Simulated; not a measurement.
# Magnetic state of TbS from several starts, part 2 of 2

Wanted: the moments of TbS and the energy of each order that was tried.

Plane-wave spin-polarised DFT; first run at r²SCAN with U = 2.4 eV on Tb f; each input names its own settings.

So far, largest site moment (μB): step 2 (order 1, typed as ferro +) 5.97.

In doubt: a part-filled 4f shell, where there is one, can sit in one of many states (steps 3, 4), so energies may not be the lowest and differences between runs may mislead.

**3. Run 2 (antiferro q=(0,0,1/2) +−)**

Level of this step: r²SCAN with U = 2.4 eV on Tb f; plane-wave spin-polarised DFT, collinear, default PAW files, self-consistent single point.

Wavevectors q are in fractions of the reciprocal vectors of the first cell as typed.

Now an order with opposed moments, at the same cutoff and smearing.

The cell is doubled to 4 atoms to hold this order.

Contents of input.yaml:

```yaml
crystal:
  lattice:
    - [0.0, 2.758, 2.758]
    - [2.758, 0.0, 2.758]
    - [5.516, 5.516, 0.0]
  atoms:
    - { symbol: Tb, position: [0.0, 0.0, 0.0], spin: 6.0 }
    - { symbol: Tb, position: [0.0, 0.0, 0.5], spin: -6.0 }
    - { symbol: S, position: [0.5, 0.5, 0.25] }
    - { symbol: S, position: [0.5, 0.5, 0.75] }
magnetization:
  spin_polarized: true
kpoints:
  mp_grid: { grid: [10, 10, 5] }
hamiltonian:
  xc: r2scan
  hubbard: { sites: [{ species: Tb, l: f, u_eff: 2.4 }] }
scf:
  occupations: { method: fermi_dirac, width: 0.05 }
  lower_state_search: "off"
checkpoint:
  write: ground.run
  compress: false
  write_wavefunctions: false
  write_every: 100000
```

The run is started by

```sh
$ dft run input.yaml --threads 2 --pin off --max-ram 5120MiB --backend cpu --events-out ev --progress --plain --runs-dir out
```

Numbers of over 12 decimals in the logs are rounded to 6 here.

The log of the run:

```text
[...]
Crystal: 4 atoms, lattice volume = 83.916 Å³
Basis set: ecut = 500 eV, 2135 PW (Γ), exchange–correlation on 120×120×240 points (64 copies of the dense FFT grid, shifted against one another)
Bands: 38, of which v1, the nominal top of the filled ones, is band 25 counted from 1 (24 counted from 0)
Symmetry: 12 space group operations
[...]
k-points: 58 of 500
[...]
Starting moments: Σ|m| = 12 μB on 2 of 4 sites
Starting magnetic order: antiferromagnet; a translation exchanges its spin sublattices: spin-degenerate at every k-point
[...]
SCF iter   1: F=-21704.829531 eV  HF=-21728.005615 eV  |F-HF|=2.32e1  |Δ(HF+E_count)|=         —  Δρ=2.92e-1 (↑2.92e-1 ↓2.92e-1)  dr2=3.10e1  dr2_τ=3.10e-1  dr2_m=5.69e1  M=0.000 μB ∫|m|=14.956 μB  β_m=1.00  ethr=3.10e-3  ⟨swp⟩=6.2  Hψ=9445  notcnv=0  defer=1
[...]
SCF iter  29: F=-21734.204359 eV  HF=-21734.204359 eV  |F-HF|=3.96e-8  |Δ(HF+E_count)|=   8.55e-7  Δρ=4.50e-6 (↑4.50e-6 ↓4.50e-6)  dr2=4.79e-8  dr2_τ=2.81e-10  dr2_m=4.00e-9  M=0.000 μB ∫|m|=12.550 μB  ethr=1.16e-10  ⟨swp⟩=3.3  Hψ=5374  notcnv=0
SCF 1 converged in 29 iterations: F = -21734.204359 eV  dr2 = 4.79e-8
[...]
SCF converged after 29 iterations
Magnetization: 0.0000 μB (25.0000 up, 25.0000 down)
Absolute magnetization: 12.5498 μB (∫|ρ↑−ρ↓|, with the PAW one-centre terms)
[...]
Per-site moments (μB) at R_I (Å): [(6.047284, 1.137675), (-6.047284, 1.137675), (4.340791275610213e-18, 1.137675), (-2.60007093874667e-17, 1.137675)]
Free energy (F): -21734.204359 eV
[...]
Internal energy: -21734.187504 eV  (E = F + TS)
E sigma→0 (E₀):  -21734.195931 eV
Entropy (-TS):   -0.016855 eV (-4.214 meV/atom)
Fermi energy:    14.456613 eV
[...]
Occupation matrices written to <dir>
```

Elapsed: 45 s, on 2 threads of Arm Neoverse V1, shared host; peak memory 0.87 GiB; 88 s of CPU time.

Site moment by atom:

| atom | site moment (μB) |
| --- | --- |
| Tb1 | 6.05 |
| Tb2 | -6.05 |
| S3 | 0.00 |
| S4 | 0.00 |

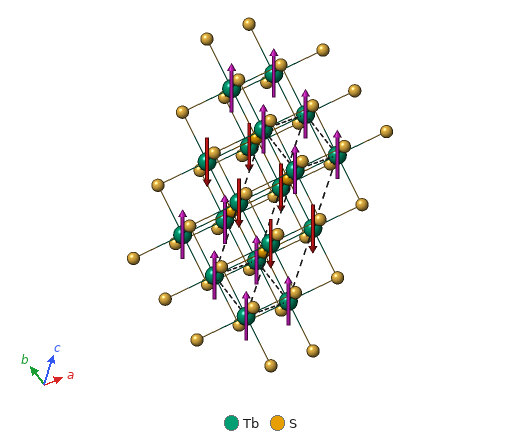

Site moment as arrows, the longest 6.05 μB. Up and down stand for the sign. Arrows give size and sign along the axis of quantisation, drawn up and down the page. The two directions have two colours. 1×2×1 cells are drawn. Some periodic images of atoms are drawn too.

The run ends antiferromagnetic, with moments up to 6.05 μB, 2.51 meV an atom below the first run in free energy.

**4. Run 3 (antiferro q=(0,1/2,1/2) +−)**

The density is converged from the given moments; the state reached depends on that start.

The cell is doubled to 4 atoms to hold this order.

This run holds the same structure in another cell (b 3.900 → 7.801 Å, c 7.801 → 6.756 Å, α 60.0 → 30.0°, β 60.0 → 54.7°).

input.yaml, the sections that differ from step 3:

```yaml
crystal:
  lattice:
    - [0.0, 2.758, 2.758]
    - [5.516, 0.0, 5.516]
    - [5.516, 2.758, 2.758]
  atoms:
    - { symbol: Tb, position: [0.0, 0.0, 0.0], spin: 6.0 }
    - { symbol: Tb, position: [0.0, 0.5, 0.0], spin: -6.0 }
    - { symbol: S, position: [0.5, 0.0, 0.5] }
    - { symbol: S, position: [0.5, 0.5, 0.5] }
kpoints:
  mp_grid: { grid: [10, 5, 10] }
# magnetization, hamiltonian, scf, checkpoint: as in step 3
```

The log of the run:

```text
[...]
Crystal: 4 atoms, lattice volume = 83.916 Å³
Basis set: ecut = 500 eV, 2157 PW (Γ), exchange–correlation on 120×240×200 points (64 copies of the dense FFT grid, shifted against one another)
Bands: 38, of which v1, the nominal top of the filled ones, is band 25 counted from 1 (24 counted from 0)
Symmetry: 16 space group operations
[...]
k-points: 63 of 500
[...]
Absolute magnetization: 12.1664 μB (∫|ρ↑−ρ↓|, with the PAW one-centre terms)
[...]
Per-site moments (μB) at R_I (Å): [(5.963539, 1.137675), (-5.963539, 1.137675), (0.014143, 1.137675), (-0.014143, 1.137675)]
Free energy (F): -21733.842635 eV
[...]
Internal energy: -21733.819268 eV  (E = F + TS)
E sigma→0 (E₀):  -21733.830951 eV
Entropy (-TS):   -0.023367 eV (-5.842 meV/atom)
Fermi energy:    14.450078 eV
[...]
Occupation matrices written to <dir>
[key lines of the parts left out:]
SCF converged after 22 iterations
Magnetization: 0.0000 μB (25.0000 up, 25.0000 down)
```

It took 49 s on 2 threads; peak memory 1 GiB.

Site moment by atom:

| atom | site moment (μB) |
| --- | --- |
| Tb1 | 5.96 |
| Tb2 | -5.96 |
| S3 | 0.01 |
| S4 | -0.01 |

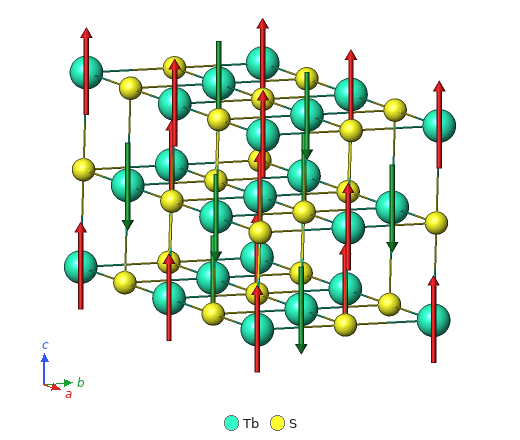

Site moment as arrows, the longest 5.96 μB. Up and down stand for the sign. Arrows give size and sign along the axis of quantisation, drawn up and down the page. The two directions have two colours. 2×1×1 conventional cells are drawn. Some periodic images of atoms are drawn too.

The run ends antiferromagnetic, with moments up to 5.96 μB, 87.9 meV an atom above the first run in free energy.

**5. The states side by side**

Lowest of the starts tried; no proof of the ground state. Ranking, by row:

| typed order | final state | order kept | energy over the lowest (meV an atom) | energy (meV a magnetic atom) | largest moment (μB) | net moment (μB a cell) | atoms |
| --- | --- | --- | --- | --- | --- | --- | --- |
| antiferro q=(0,0,1/2) +- | antiferromagnetic | yes | 0 | 0 | 6.047 | 0 | 4 |
| ferro + | ferromagnetic | yes | 2.508 | 5.016 | 5.974 | 6.026 | 2 |
| antiferro q=(0,1/2,1/2) +- | antiferromagnetic | yes | 90.43 | 180.9 | 5.964 | 0 | 4 |

**6. Summary of results**

| Item | Value |
| --- | --- |
| lowest state found | antiferromagnetic (typed antiferro q=(0,0,1/2) +−) |
| largest site moment in that state | 6.05 μB |
| net moment a cell in that state | 0 μB |
| next state | ferromagnetic, 5.02 meV a magnetic atom higher |

What this shows: Of the runs that finished, the antiferromagnetic state from the start «antiferro q=(0,0,1/2) +−» lies lowest, with moments up to 6.05 μB, 5.0 meV a magnetic atom below the next, a ferromagnetic state. The moments on Tb change by no more than 2 % between the orders, so they keep their size.

Caveats: Only free energies at a smearing of 0.05 eV are compared; with states at the Fermi level the differences shift at zero width. Only 3 distinct end states were reached, which is no proof of the ground state: further patterns and wavevectors are not in the ranking. The cell is a database entry; whether it is the phase that this substance takes at low temperature was not checked, so the results belong to this structure alone. The program's own search for lower states was off in the run that this rests on. The orders lie much further apart than the couplings allow: they ended in unlike orbital states under U, so the ranking is not one of magnetic orders alone and the state may not be the lowest. Open f shells have many stationary orbital fillings and no spin–orbit coupling acts here, so the state need not be the lowest and spin-only moments miss the orbital part.

[Logs and program files are shortened in this print: banners, set-up blocks, solver, clock and traceback lines can be left out without a mark of their own.]

[Logs are printed without paths, hosts, clocks, repeated set-up lines and the standing remarks that a program may print on its own settings, such as how far it seeks lower states.]

[Hosts, paths, dates, database ids (printed as entryN), source tags and the programs' standing remarks are cut or masked in the printed files.]

[Where a cell is said to come from a database of computed structures, the database is the Materials Project.]
